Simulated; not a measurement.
# Run report: MoS2, geometry relaxation (part 1 of 2)

System: MoS2 (slab, 6 atoms in the cell).
Method: DFT PBE+D3(BJ), scalar-relativistic, plane waves, PAW, no spin polarisation.

The structure derives from an entry of the Crystallography Open Database.

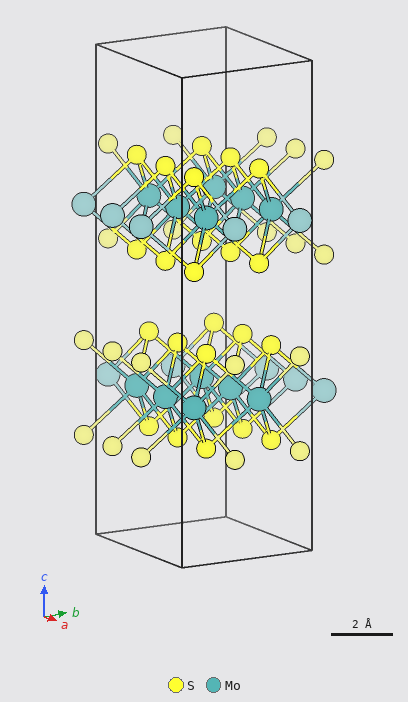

*The input geometry (ball-and-stick view of the 3 × 2 repeat of the cell, with the vacuum cut short, seen slightly off an axis; neighbours outside the cell are drawn fainter).*

Near neighbours in the crystal (not all of them lie inside the picture): S has 3 Mo at 2.39 to 2.40 Å; Mo has 6 S at 2.39 to 2.40 Å.

Input
```yaml
crystal:
  lattice:
    - [3.1265472713, 0.0, 0.0]
    - [-1.5632736357, 2.7295054063, 0.0]
    - [0.0, 0.0, 44.3528702949]
  atoms:
    - { symbol: S, position: [0.3333333333, 0.6666666667, 0.3963816494] }
    - { symbol: Mo, position: [0.6666666667, 0.3333333333, 0.4317245002] }
    - { symbol: S, position: [0.3333333333, 0.6666666667, 0.4670319309] }
    - { symbol: S, position: [0.6666666667, 0.3333333333, 0.5329680691] }
    - { symbol: Mo, position: [0.3333333333, 0.6666666667, 0.5682754998] }
    - { symbol: S, position: [0.6666666667, 0.3333333333, 0.6036183506] }
  periodic: [true, true, false]
basis:
  ecutwfc: 420
kpoints:
  mp_grid: { grid: [12, 12, 1] }
hamiltonian:
  xc: pbe
  dispersion: d3bj
scf:
  occupations: { method: gaussian, width: 0.02 }
output:
  forces: true
  stress: true
  eigenvalues: true
  write_density: true
  write_potential: true
  elf: true
  volumetric_format: npy
relax:
  adjacent_minimum: "off"
  f_tol: 0.003
  max_steps: 40
```

Run as:
```bash
dft run input.yaml --threads 2 --pin off --max-ram 5120MiB --backend cpu --events-out ev --progress --plain --runs-dir out
```

Output
```
Warning: output.stress: scf.convergence.dr2_threshold = 9e-9 eV (the default of a walk held to its f_tol) is looser than the 6e-10 eV advised for a printed stress (1e-10 eV for each atom of the cell: 6). What an SCF threshold leaves in a stress goes as its square root, and in the free energy as the threshold itself, and one threshold admits the most on a small cell: of the crystals measured, under no hybrid functional and no lock of the moments, on runs that ended without the residual-converged pass, on stresses that held no estimate of that error, the worst erred by over 100 MPa in a component at 1e-7 eV an atom and by under 5 at 1e-10. Every solve of this run answers to scf.convergence.dr2_threshold, and the tensor of one is reported: a single SCF on the reported geometry and on this run's grids (its basis.xc_grid and basis.ecutrho_ratio typed), with scf.convergence.dr2_threshold at 6e-10 eV or tighter, prints it and tightens no other solve. Else set scf.convergence.dr2_threshold to 6e-10 eV or tighter. The threshold is an SCF's pass mark: one that does not reach it within its budget of iterations ends unconverged, or closes short of it on a stop that the run arms, and scf.convergence.dr2_threshold's page says what that costs each kind of run
Engine: dft, aarch64-unknown-linux-gnu
Pseudopotentials: kind: paw
Pseudopotential: S, paw, valence charge 6, recommended cutoff 420 eV (normal), S.paw
Pseudopotential: Mo, paw, valence charge 14, recommended cutoff 420 eV (normal), Mo.paw
Functional definition: PBE
  parameter kappa = 0.804
  parameter beta = 0.06672455060314922
  exchange = pbe_x(kappa = kappa, mu = beta*pi^2/3)
  correlation = pbe_c(beta = beta)
Crystal: 6 atoms, lattice volume = 378.504 Å³
Basis set: ecut = 420 eV, 7337 PW (Γ), exchange–correlation on 48×48×600 points (8 copies of the dense FFT grid, shifted against one another)
Bands: 32, of which v1, the nominal top of the filled ones, is band 26 counted from 1 (25 counted from 0)
Symmetry: 4 space group operations
Space group: C2/m (ITA 12), of the structure as read, at distance tolerance 7.2e-5 Å
k-points: 43 of 144
Non-local potential: S, projectors of the file, l = 0: 2, l = 1: 2, l = 2: 2
Non-local potential: Mo, projectors of the file, l = 0: 3, l = 1: 2, l = 2: 2, l = 3: 1
PAW form: soft (Blöchl's): semilocal exchange-correlation on the pseudo side does not see the compensation charge
PAW one-centre angular grid: S, 110 points (default); XC on 64 Gauss nodes
PAW one-centre angular grid: Mo, 590 points (default); XC on 64 Gauss nodes
Initial density: superposition of atomic densities (neutral atoms: chi_scale 0, normalization atom), corrected by the library's trained network
Initial wavefunctions: pseudopotential atomic-orbital guess
Functional: x = pbe(κ = 0.804, μ = 0.2195149727645171), c = pbe(β = 0.06672455060314922)
SCF iter   1: F=—  HF=-13527.784436 eV  |F-HF|=—  |Δ(HF+E_count)|=         —  Δρ=3.17e-3  dr2=8.75e-2  ethr=1.77e-3  ⟨swp⟩=16.7  Hψ=11278  notcnv=0
preconditioner: auto → Resta (q_TF=auto, 1.960 Å⁻¹)  ε∞=3.1  [insulator: Δε(μ)=1.196 eV  Ē_g=7.833 eV  σ=0.020 eV  W_gap=1.00  n_scr=26 (ndim 8)  ℏωp=11.5 eV  f_vac=0.709  D(μ)=0.00/eV (n_scr^D=0)  ε∞_Penn≈3.1  vacuum switching on, ρ_ref=4.5e-3 e/Å³]
SCF iter   2: F=—  HF=-13527.797437 eV  |F-HF|=—  |Δ(HF+E_count)|=   1.30e-2  Δρ=2.35e-3  dr2=1.04e-1  ethr=1.68e-4  ⟨swp⟩=4.4  Hψ=3287  notcnv=0  defer=58
SCF iter   3: F=—  HF=-13527.790796 eV  |F-HF|=—  |Δ(HF+E_count)|=   6.64e-3  Δρ=1.25e-3  dr2=2.27e-3  ethr=1.68e-4  ⟨swp⟩=3.0  Hψ=2200  notcnv=0  defer=59
SCF iter   4: F=—  HF=-13527.794111 eV  |F-HF|=—  |Δ(HF+E_count)|=   3.32e-3  Δρ=2.46e-4  dr2=4.96e-4  ethr=4.37e-6  ⟨swp⟩=3.7  Hψ=3571  notcnv=0  defer=58
SCF iter   5: F=—  HF=-13527.794073 eV  |F-HF|=—  |Δ(HF+E_count)|=   3.77e-5  Δρ=1.04e-4  dr2=1.03e-4  ethr=9.54e-7  ⟨swp⟩=3.1  Hψ=2698  notcnv=0  defer=58
SCF iter   6: F=—  HF=-13527.793901 eV  |F-HF|=—  |Δ(HF+E_count)|=   1.72e-4  Δρ=4.54e-5  dr2=7.83e-6  ethr=1.98e-7  ⟨swp⟩=3.1  Hψ=2462  notcnv=0  defer=58
SCF iter   7: F=—  HF=-13527.793905 eV  |F-HF|=—  |Δ(HF+E_count)|=   4.25e-6  Δρ=2.31e-5  dr2=5.96e-6  ethr=1.51e-8  ⟨swp⟩=3.2  Hψ=3144  notcnv=0  defer=58
SCF iter   8: F=—  HF=-13527.793905 eV  |F-HF|=—  |Δ(HF+E_count)|=   7.63e-7  Δρ=8.98e-6  dr2=8.97e-7  ethr=1.15e-8  ⟨swp⟩=2.3  Hψ=2156  notcnv=0  defer=58
SCF iter   9: F=-13527.793905 eV  HF=-13527.793905 eV  |F-HF|=1.78e-8  |Δ(HF+E_count)|=   8.72e-8  Δρ=1.68e-6  dr2=2.46e-8  ethr=4.33e-10  ⟨swp⟩=24.7  Hψ=16790  notcnv=0
SCF 1 converged in 9 iterations: F = -13527.793905 eV  dr2 = 2.46e-8
  greatest PAW one-centre occupation: 0.998 electrons in one spin orbital (limit 2), on the Mo atom at site 4 (counted from 0), in its partial waves of l = 0
relax step   1: F+E_penalty+E_count = -13527.79390452 eV  Δ(F+E_penalty+E_count) = +0.000e0 eV  max|allowed force component| = 8.282e-2 eV/Å  Δτ_max = 0.0000 Å  (9 SCF iters, dr2 threshold 2.25e-7 eV, accepted)
Initial density: handed on by an earlier stage of this run
Initial wavefunctions: those handed on with the density
iter 1 solved again at ethr=1.67e-6 eV; its pass at ethr=3.10e-3 eV (dr2=8.71e-4 eV) is discarded
SCF iter   1: F=—  HF=-13527.795004 eV  |F-HF|=—  |Δ(HF+E_count)|=         —  Δρ=4.91e-4  dr2=8.77e-4  ethr=1.67e-6  ⟨swp⟩=3.1  Hψ=5387  notcnv=0  defer=58
preconditioner: auto → Resta (q_TF=auto, 1.960 Å⁻¹)  ε∞=3.1  [insulator: Δε(μ)=1.221 eV  Ē_g=7.819 eV  σ=0.020 eV  W_gap=1.00  n_scr=26 (ndim 8)  ℏωp=11.5 eV  f_vac=0.709  D(μ)=0.00/eV (n_scr^D=0)  ε∞_Penn≈3.1  vacuum switching on, ρ_ref=4.4e-3 e/Å³]
SCF iter   2: F=—  HF=-13527.794900 eV  |F-HF|=—  |Δ(HF+E_count)|=   1.04e-4  Δρ=2.62e-4  dr2=4.49e-4  ethr=1.67e-6  ⟨swp⟩=3.0  Hψ=2320  notcnv=0  defer=58
SCF iter   3: F=—  HF=-13527.794861 eV  |F-HF|=—  |Δ(HF+E_count)|=   3.89e-5  Δρ=1.75e-4  dr2=1.65e-4  ethr=8.63e-7  ⟨swp⟩=2.4  Hψ=1997  notcnv=0  defer=58
SCF iter   4: F=—  HF=-13527.794663 eV  |F-HF|=—  |Δ(HF+E_count)|=   1.97e-4  Δρ=5.95e-5  dr2=2.16e-5  ethr=3.18e-7  ⟨swp⟩=2.9  Hψ=2455  notcnv=0  defer=58
SCF iter   5: F=—  HF=-13527.794661 eV  |F-HF|=—  |Δ(HF+E_count)|=   2.40e-6  Δρ=2.70e-5  dr2=2.44e-6  ethr=4.15e-8  ⟨swp⟩=3.1  Hψ=2488  notcnv=0  defer=58
SCF iter   6: F=—  HF=-13527.794661 eV  |F-HF|=—  |Δ(HF+E_count)|=   2.32e-8  Δρ=1.01e-5  dr2=6.44e-7  ethr=4.70e-9  ⟨swp⟩=3.1  Hψ=3034  notcnv=0  defer=58
SCF iter   7: F=-13527.794661 eV  HF=-13527.794661 eV  |F-HF|=8.88e-8  |Δ(HF+E_count)|=   1.23e-7  Δρ=4.35e-6  dr2=1.16e-7  ethr=8.24e-10  ⟨swp⟩=23.0  Hψ=16199  notcnv=0
SCF 2 converged in 7 iterations: F = -13527.794661 eV  dr2 = 1.16e-7
relax step   2: F+E_penalty+E_count = -13527.79466078 eV  Δ(F+E_penalty+E_count) = -7.563e-4 eV  max|allowed force component| = 3.145e-2 eV/Å  Δτ_max = 0.0118 Å  (7 SCF iters, dr2 threshold 4.29e-7 eV, accepted)
SCF iter   1: F=—  HF=-13527.794979 eV  |F-HF|=—  |Δ(HF+E_count)|=         —  Δρ=2.91e-4  dr2=2.45e-4  ethr=4.64e-6  ⟨swp⟩=2.8  Hψ=3186  notcnv=0  defer=58
preconditioner: auto → Resta (q_TF=auto, 1.960 Å⁻¹)  ε∞=3.1  [insulator: Δε(μ)=1.232 eV  Ē_g=7.821 eV  σ=0.020 eV  W_gap=1.00  n_scr=26 (ndim 8)  ℏωp=11.5 eV  f_vac=0.709  D(μ)=0.00/eV (n_scr^D=0)  ε∞_Penn≈3.1  vacuum switching on, ρ_ref=4.4e-3 e/Å³]
SCF iter   2: F=—  HF=-13527.794937 eV  |F-HF|=—  |Δ(HF+E_count)|=   4.19e-5  Δρ=1.41e-4  dr2=1.07e-4  ethr=4.71e-7  ⟨swp⟩=3.5  Hψ=3251  notcnv=0  defer=59
SCF iter   3: F=—  HF=-13527.794938 eV  |F-HF|=—  |Δ(HF+E_count)|=   4.42e-7  Δρ=1.06e-4  dr2=1.45e-4  ethr=2.05e-7  ⟨swp⟩=3.3  Hψ=2886  notcnv=0  defer=59
SCF iter   4: F=—  HF=-13527.794926 eV  |F-HF|=—  |Δ(HF+E_count)|=   1.23e-5  Δρ=2.30e-5  dr2=1.75e-6  ethr=2.05e-7  ⟨swp⟩=2.2  Hψ=1811  notcnv=0  defer=59
SCF iter   5: F=—  HF=-13527.794745 eV  |F-HF|=—  |Δ(HF+E_count)|=   1.80e-4  Δρ=1.42e-5  dr2=1.37e-6  ethr=3.36e-9  ⟨swp⟩=3.5  Hψ=3366  notcnv=0  defer=59
SCF iter   6: F=—  HF=-13527.794745 eV  |F-HF|=—  |Δ(HF+E_count)|=   1.17e-7  Δρ=3.50e-6  dr2=6.27e-8  ethr=2.63e-9  ⟨swp⟩=2.8  Hψ=2157  notcnv=0  defer=59
SCF iter   7: F=-13527.794745 eV  HF=-13527.794745 eV  |F-HF|=3.28e-8  |Δ(HF+E_count)|=   1.43e-8  Δρ=1.64e-6  dr2=3.64e-8  ethr=1.19e-10  ⟨swp⟩=21.3  Hψ=15602  notcnv=0
SCF 3 converged in 7 iterations: F = -13527.794745 eV  dr2 = 3.64e-8
relax step   3: F+E_penalty+E_count = -13527.79474497 eV  Δ(F+E_penalty+E_count) = -8.419e-5 eV  max|allowed force component| = 3.259e-3 eV/Å  Δτ_max = 0.0055 Å  (7 SCF iters, dr2 threshold 6.18e-8 eV, accepted)
SCF iter   1: F=—  HF=-13527.794944 eV  |F-HF|=—  |Δ(HF+E_count)|=         —  Δρ=1.19e-4  dr2=3.82e-5  ethr=7.65e-7  ⟨swp⟩=2.6  Hψ=3100  notcnv=0  defer=54
preconditioner: auto → Resta (q_TF=auto, 1.960 Å⁻¹)  ε∞=3.1  [insulator: Δε(μ)=1.229 eV  Ē_g=7.822 eV  σ=0.020 eV  W_gap=1.00  n_scr=26 (ndim 8)  ℏωp=11.5 eV  f_vac=0.709  D(μ)=0.00/eV (n_scr^D=0)  ε∞_Penn≈3.1  vacuum switching on, ρ_ref=4.4e-3 e/Å³]
SCF iter   2: F=—  HF=-13527.794993 eV  |F-HF|=—  |Δ(HF+E_count)|=   4.95e-5  Δρ=5.69e-5  dr2=1.60e-5  ethr=7.34e-8  ⟨swp⟩=3.5  Hψ=3107  notcnv=0  defer=54
SCF iter   3: F=—  HF=-13527.795001 eV  |F-HF|=—  |Δ(HF+E_count)|=   7.76e-6  Δρ=4.04e-5  dr2=2.34e-5  ethr=3.08e-8  ⟨swp⟩=3.0  Hψ=2654  notcnv=0  defer=54
SCF iter   4: F=—  HF=-13527.794995 eV  |F-HF|=—  |Δ(HF+E_count)|=   5.69e-6  Δρ=8.28e-6  dr2=1.35e-7  ethr=3.08e-8  ⟨swp⟩=2.5  Hψ=2042  notcnv=0  defer=54
SCF iter   5: F=—  HF=-13527.794756 eV  |F-HF|=—  |Δ(HF+E_count)|=   2.39e-4  Δρ=2.99e-6  dr2=7.50e-8  ethr=2.59e-10  ⟨swp⟩=3.7  Hψ=3451  notcnv=0  defer=54
SCF iter   6: F=—  HF=-13527.794756 eV  |F-HF|=—  |Δ(HF+E_count)|=   9.40e-9  Δρ=1.66e-6  dr2=1.85e-8  ethr=1.44e-10  ⟨swp⟩=2.9  Hψ=2246  notcnv=0  defer=54
SCF iter   7: F=—  HF=-13527.794756 eV  |F-HF|=—  |Δ(HF+E_count)|=   1.40e-9  Δρ=1.21e-6  dr2=1.14e-8  ethr=1.73e-11  ⟨swp⟩=18.5  Hψ=14035  notcnv=0
SCF iter   8: F=-13527.794756 eV  HF=-13527.794756 eV  |F-HF|=2.01e-9  |Δ(HF+E_count)|=   1.33e-9  Δρ=5.75e-7  dr2=2.38e-9  ethr=1.73e-11  ⟨swp⟩=10.9  Hψ=10177  notcnv=0
SCF 4 converged in 8 iterations: F = -13527.794756 eV  dr2 = 2.38e-9
relax step   4: F+E_penalty+E_count = -13527.79475641 eV  Δ(F+E_penalty+E_count) = -1.144e-5 eV  max|allowed force component| = 1.784e-3 eV/Å  Δτ_max = 0.0017 Å  (8 SCF iters, accepted)
```

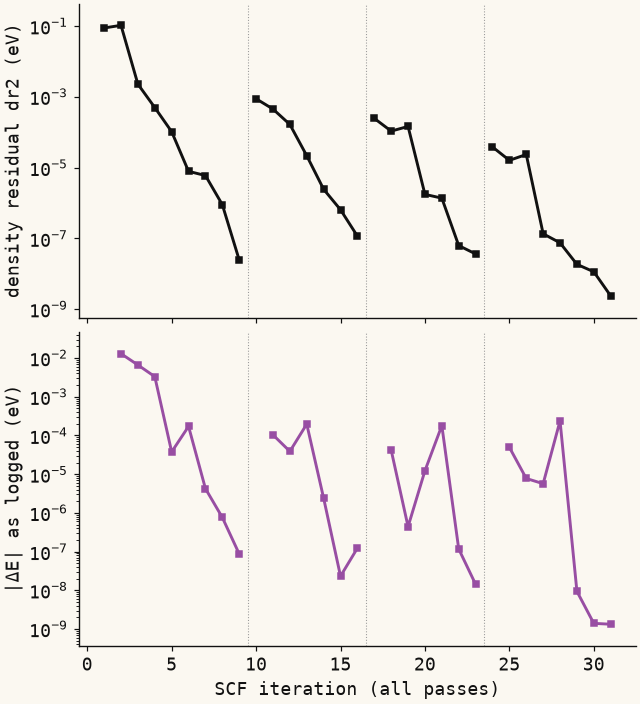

*Convergence of the self-consistent field: density residual dr2 and size of the energy change against the SCF iteration. The dotted lines part the SCF passes of the relaxation: geometry steps, rejected trials and re-solves on a re-selected basis.*

The passes take 9, 7, 7 and 8 iterations.

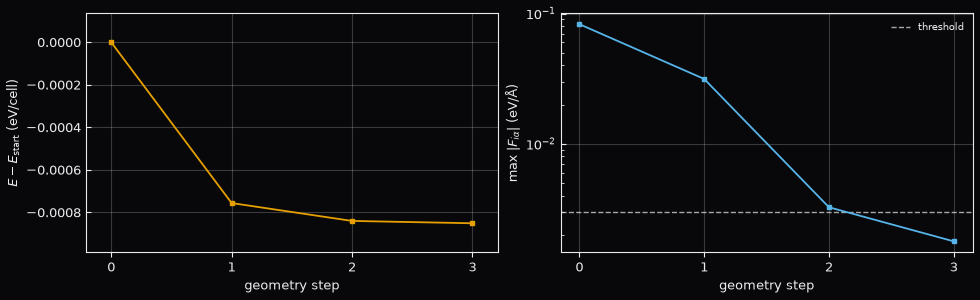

*Progress of the relaxation, step by step (the first geometry is step 0 here and step 1 in the log).*

The largest moves, 0.012 Å, are those of S1 and S6. By element the largest moves are S 0.012 Å, Mo 0.007 Å. The lattice vectors keep their values. The energy falls by 0.9 meV per cell of the calculation in 3 geometry steps. The largest force component goes from 0.083 to 0.0018 eV/Å. (Atoms are counted from 1 in the order of the input.)

The PBE+D3(BJ) relaxation behind this (6 atoms in its input) took 80 s (wall time) on 2 threads of Arm Neoverse V1, with a peak memory of 0.82 GiB. The host was shared, so the time is rough. The program was a development build.
